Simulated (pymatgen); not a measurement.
# BaSeO₄ seen with X-rays and with neutrons

BaSeO₄ in the orthorhombic space group Pnma, with a = 8.993 Å, b = 5.675 Å and c = 7.349 Å. Both patterns were computed from this one structure by kinematic theory, for X-rays of 1 Å and neutrons of 1.494 Å (nuclear scattering alone). The axis d doesn’t depend on the wavelength, so lines of the same planes stand at the same place.

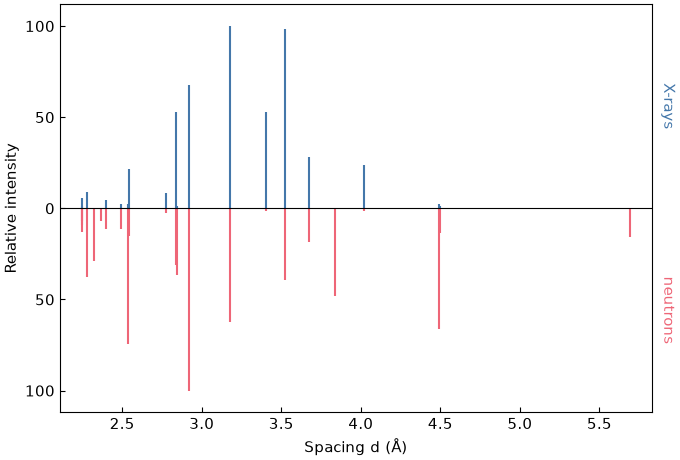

In the range that both cover, (211) (d = 3.178 Å) is the strongest line with X-rays and (112) (d = 2.918 Å) with neutrons. (121) goes from 2 % with X-rays to 74 % with neutrons. (210) goes from 98 % with X-rays to 39 % with neutrons. X-rays scatter from electrons, so Ba with 56 of them outweighs O with 8, and the atoms' scattering falls off towards small d. Neutrons scatter from nuclei, without such a fall-off, and with scattering lengths that have nothing to do with the number of electrons: 5.1 fm for Ba, 8.0 fm for Se and 5.8 fm for O. The X-ray pattern was computed with B factors of 1.1 to 2.4 Å², the neutron pattern with the atoms at rest. Both patterns are scaled to their strongest line in the range shown; lines under about 1 % are missing.

Run times and hardware (pymatgen, BaSeO4), all on 1 thread of Arm Neoverse N1, shared host:

| run | wall time |
| --- | --- |
| X-ray powder pattern | 2 s |
| neutron powder pattern | 2 s |
